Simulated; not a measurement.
# CH2Al (sextet): one geometry, many settings

Aim: run CH2Al (sextet) at one geometry under a spread of methods and options, and see what each costs and gives.

Computed with an electronic-structure code, Gaussian basis. Level: the settings change from run to run.

30 further runs of the same task are left out: 2 for a known fault of the program, 13 that didn't finish, 15 set aside as unsound or not needed.

## 1. The system

The geometry is a PBE0/def2-TZVP stationary point (not a proven minimum) of the parent state, kept for this charge and spin.

4 atoms, charge 0, spin multiplicity 6.

Atoms are counted from 1 here; the program's logs count them from 0.

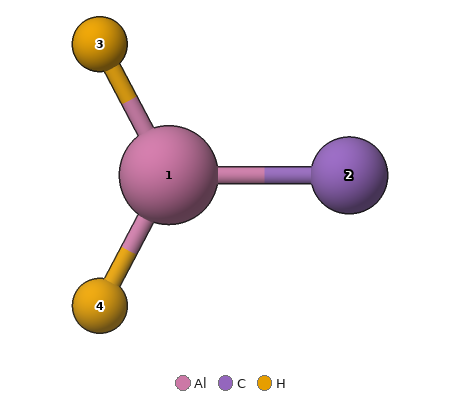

The geometry (aluminium pink, carbon purple, hydrogen amber); atoms are numbered from 1 in the order of the file.

## 2. MRCISD+Q(relaxed)(7,6)/STO-3G

Input file in.yaml:

```yaml
crystal:
  periodic: [false, false, false]
  atoms:
    - {symbol: Al, position_ang: [0.000000, 0.000000, 0.527635]}
    - {symbol: C, position_ang: [0.000000, 0.000000, -1.397228]}
    - {symbol: H, position_ang: [0.000000, 1.398998, 1.262610]}
    - {symbol: H, position_ang: [0.000000, -1.398998, 1.262610]}
basis:
  gaussian: {orbitals: STO-3G}
magnetization: {spin_polarized: false, initial_magnetization: 5}
correlation: {method: fic_mrcisd_q_relaxed, electrons: outside_noble_gas, active_space: {window: {electrons: 7, orbitals: 6}}}
```

Run with:

```
dft run in.yaml --threads 1 --pin off --events-out ev --progress --plain --max-ram 2393MiB
```

Standard output, cut to the lines that bear on the results:

```text
Functional definition: HF
  name "HF"
  cite "Fock, Z. Phys. 61, 126 (1930) doi:10.1007/BF01340294"
  parent pbe
[...]
182 factors; integrals over basis functions are off by at most 2.7e-5 eV
[...]
mean field -7540.00175372 eV, -277.0899536523 hartree, gradient 1.5e-6 eV, S^2 8.750000; 11 other end points of the search recorded, 0 dependent functions left out
[...]
reference -7539.81827892 eV, -277.0832110778 hartree; 13, 8 occupied and 3, 8 virtual orbitals, 182 factors
state -7540.00175372 eV, -277.0899536523 hartree
contracted CI cycle   1: correlation 0.00000000 eV, 0.0000000000 hartree, residual 6.12e0 eV
contracted CI cycle   2: correlation -1.32729170 eV, -0.0487770703 hartree, residual 1.58e0 eV
contracted CI cycle   3: correlation -1.45087448 eV, -0.0533186537 hartree, residual 1.03e0 eV
contracted CI cycle   4: correlation -1.50058660 eV, -0.0551455404 hartree, residual 5.39e-1 eV
contracted CI cycle   5: correlation -1.51862096 eV, -0.0558082910 hartree, residual 3.14e-1 eV
contracted CI cycle   6: correlation -1.52289989 eV, -0.0559655387 hartree, residual 1.54e-1 eV
contracted CI cycle   7: correlation -1.52414166 eV, -0.0560111728 hartree, residual 9.23e-2 eV
contracted CI cycle   8: correlation -1.52477722 eV, -0.0560345294 hartree, residual 6.82e-2 eV
contracted CI cycle   9: correlation -1.52498649 eV, -0.0560422199 hartree, residual 3.34e-2 eV
contracted CI cycle  10: correlation -1.52502868 eV, -0.0560437704 hartree, residual 1.42e-2 eV
[...]
contracted CI cycle  13: correlation -1.52503930 eV, -0.0560441606 hartree, residual 9.14e-4 eV
contracted CI cycle  14: correlation -1.52503933 eV, -0.0560441617 hartree, residual 2.95e-4 eV
state -7540.00175372 eV, -277.0899536523 hartree; corrected -7541.66100738 eV, -277.1509300999 hartree
state -7538.83628889 eV, -277.0471236099 hartree
contracted CI cycle   1: correlation 0.00000000 eV, 0.0000000000 hartree, residual 6.57e0 eV
contracted CI cycle   2: correlation -1.56613170 eV, -0.0575542784 hartree, residual 1.74e0 eV
contracted CI cycle   3: correlation -1.71798613 eV, -0.0631348257 hartree, residual 8.83e-1 eV
contracted CI cycle   4: correlation -1.77189535 eV, -0.0651159533 hartree, residual 6.35e-1 eV
contracted CI cycle   5: correlation -1.78916038 eV, -0.0657504313 hartree, residual 2.47e-1 eV
contracted CI cycle   6: correlation -1.79148516 eV, -0.0658358653 hartree, residual 8.69e-2 eV
contracted CI cycle   7: correlation -1.79179067 eV, -0.0658470924 hartree, residual 3.63e-2 eV
contracted CI cycle   8: correlation -1.79184134 eV, -0.0658489547 hartree, residual 1.26e-2 eV
contracted CI cycle   9: correlation -1.79184701 eV, -0.0658491632 hartree, residual 3.86e-3 eV
contracted CI cycle  10: correlation -1.79184748 eV, -0.0658491804 hartree, residual 1.04e-3 eV
contracted CI cycle  11: correlation -1.79184751 eV, -0.0658491816 hartree, residual 2.72e-4 eV
state -7538.83628889 eV, -277.0471236099 hartree; corrected -7540.87955184 eV, -277.1222121385 hartree
state -7540.00175372 eV, -277.0899536523 hartree; corrected -7541.66100738 eV, -277.1509300999 hartree
WARN: 1 active orbitals are nearly empty or full. The corrections depend on them more than the energy does, and are more stable in an active space without them
Total energy: -7541.66100738 eV, -277.1509300999 hartree
```

Wall time 4.2 s (1 thread of Intel Xeon at 2.50GHz, shared host).

From the report: 4 determinants; active occupations 2.00, 1.00, 1.00, 1.00, 1.00, 1.00. The report marks this result as in doubt.

## 3. CCSD(T) on UHF/def2-mTZVP

Input file in.yaml:

```yaml
crystal:
  periodic: [false, false, false]
  atoms:
    - {symbol: Al, position_ang: [0.000000, 0.000000, 0.527635]}
    - {symbol: C, position_ang: [0.000000, 0.000000, -1.397228]}
    - {symbol: H, position_ang: [0.000000, 1.398998, 1.262610]}
    - {symbol: H, position_ang: [0.000000, -1.398998, 1.262610]}
basis:
  gaussian: {orbitals: def2-mTZVP}
magnetization: {spin_polarized: true, initial_magnetization: 5}
hamiltonian: {pseudopotentials: {relativity: none}}
correlation: {method: ccsd_t, electrons: outside_noble_gas}
output: {forces: true}
```

The command is unchanged.

Standard output, cut to the lines that bear on the results:

```text
Functional definition: HF
  name "HF"
  cite "Fock, Z. Phys. 61, 126 (1930) doi:10.1007/BF01340294"
  parent pbe
[...]
439 factors; integrals over basis functions are off by at most 1.2e-3 eV
[...]
mean field -7635.53723988 eV, -280.6008180127 hartree, gradient 2.7e-7 eV, S^2 8.786749; 11 other end points of the search recorded, 0 dependent functions left out
determinant -7635.53723988 eV, -280.6008180127 hartree, with singles and doubles -7639.29652632 eV, -280.7389692409 hartree
determinant -7635.53584977 eV, -280.6007669269 hartree, with singles and doubles -7639.31051322 eV, -280.7394832502 hartree
determinant -7633.93203857 eV, -280.5418279525 hartree, with singles and doubles -7637.76393682 eV, -280.6826476159 hartree
determinant -7633.80487415 eV, -280.5371547461 hartree, with singles and doubles -7637.73339371 eV, -280.6815251773 hartree
[...]
reference -7635.53584977 eV, -280.6007669269 hartree; 7, 2 occupied and 34, 39 virtual orbitals, 439 factors
second order -2.84628318 eV of doubles, -0.00000000 eV of singles
cycle   1  -3.35913653 eV  change   -6.0e-1 eV  update   7.3e-2
[...]
cycle  13  -3.77492125 eV  change   -1.8e-7 eV  update   7.0e-7
perturbative correction -0.09942787 eV, -0.0036539070 hartree
WARN: these amplitudes may be one of several solutions (largest doubles amplitude 0.13, level shift 0.91 eV)
[...]
Total energy: -7639.41019889 eV, -280.7431466311 hartree
Atom 0 at     0.000000     0.000000     0.527635 Å, force     0.000000     0.000000    -1.558602 eV/Å
Atom 1 at     0.000000     0.000000    -1.397228 Å, force    -0.000000    -0.000000    -0.939999 eV/Å
Atom 2 at     0.000000     1.398998     1.262610 Å, force    -0.000000     0.929019     1.249300 eV/Å
Atom 3 at     0.000000    -1.398998     1.262610 Å, force    -0.000000    -0.929019     1.249300 eV/Å
Dipole moment:    -0.000000    -0.000000     0.504222 e Å
```

Wall time 21 s (1 thread of Intel Xeon at 2.50GHz, shared host).

From the report: ⟨S²⟩ of the determinant 8.803 (pure sextet: 8.75); correlation -3.8743 eV; T1 0.025; largest double amplitude 0.13. The report flags that the cluster equations may have other roots.

## 4. BCCD on UHF/def2-SVPD

Edit in.yaml of step 3 so:

```diff
@@ -8,6 +8,5 @@
 basis:
-  gaussian: {orbitals: def2-mTZVP}
+  gaussian: {orbitals: def2-SVPD}
 magnetization: {spin_polarized: true, initial_magnetization: 5}
-hamiltonian: {pseudopotentials: {relativity: none}}
-correlation: {method: ccsd_t, electrons: outside_noble_gas}
-output: {forces: true}
+correlation: {method: bccd, electrons: outside_noble_gas}
+accuracy: high
```

Same command.

Standard output, cut to the lines that bear on the results:

```text
Functional definition: HF
  name "HF"
  cite "Fock, Z. Phys. 61, 126 (1930) doi:10.1007/BF01340294"
  parent pbe
[...]
1171 factors; integrals over basis functions are off by at most 3.8e-9 eV
[...]
mean field -7632.60278074 eV, -280.4929786283 hartree, gradient 3.3e-8 eV, S^2 8.756836; 9 other end points of the search recorded, 0 dependent functions left out
determinant -7632.60278074 eV, -280.4929786283 hartree, with singles and doubles -7636.66600357 eV, -280.6422993130 hartree
determinant -7632.46695626 eV, -280.4879871707 hartree, with singles and doubles -7636.82493555 eV, -280.6481399557 hartree
determinant -7630.91545489 eV, -280.4309705471 hartree, with singles and doubles -7635.17633996 eV, -280.5875551850 hartree
determinant -7630.26419436 eV, -280.4070371639 hartree, with singles and doubles -7634.42473619 eV, -280.5599342560 hartree
determinant -7632.60278074 eV, -280.4929786283 hartree, with singles and doubles -7636.73746911 eV, -280.6449256231 hartree
determinant -7632.46695626 eV, -280.4879871707 hartree, with singles and doubles -7636.82772396 eV, -280.6482424280 hartree
determinant -7632.60278074 eV, -280.4929786283 hartree, with singles and doubles -7636.76557375 eV, -280.6459584498 hartree
determinant -7632.46695626 eV, -280.4879871707 hartree, with singles and doubles -7636.82814215 eV, -280.6482577958 hartree
6 core orbitals not correlated: weight in the atoms' cores, before any rotation towards them, 1.000 or more for the frozen orbitals, at most 0.000 for the correlated occupied ones
reference -7632.46695626 eV, -280.4879871707 hartree; 7, 2 occupied and 47, 52 virtual orbitals, 1171 factors
second order -3.35748892 eV of doubles, -0.00000000 eV of singles
cycle   1  -4.35754173 eV  change    3.6e-3 eV  update   5.9e-3
[...]
cycle  23  -4.35168849 eV  change  -7.9e-11 eV  update  2.6e-10
WARN: these amplitudes may be one of several solutions (largest doubles amplitude 0.10, level shift 1.19 eV)
Total energy: -7636.81864475 eV, -280.6479087730 hartree
```

It took 47 s on 1 thread of Intel Xeon at 2.50GHz, shared host; peak memory 0.37 GiB.

From the report: ⟨S²⟩ of the determinant 8.800 (pure sextet: 8.75); correlation -4.3517 eV; largest double amplitude 0.10. The report flags that the cluster equations may have other roots.

## 5. The runs in one table

 † marks a result that the program doubts.

```
                          level         correlated  functions  energy (eV)   time
MRCISD+Q(relaxed)(7,6)/STO-3G †  outside noble gas         16   -7541.6610  4.2 s
    CCSD(T) on UHF/def2-mTZVP †  outside noble gas         47   -7639.4102   21 s
        BCCD on UHF/def2-SVPD †  outside noble gas         60   -7636.8186   47 s
```

## 6. Outcome

| quantity | value |
| --- | --- |
| runs | 3 |
| quickest | MRCISD+Q(relaxed)(7,6)/STO-3G †, 4.2 s |
| slowest | BCCD on UHF/def2-SVPD †, 47 s |

In words: Total energies in different bases, with other cores or another treatment of relativity can't be set against each other. BCCD on UHF/def2-SVPD † took 11 times as long as MRCISD+Q(relaxed)(7,6)/STO-3G †; the jobs differ in more than the method.
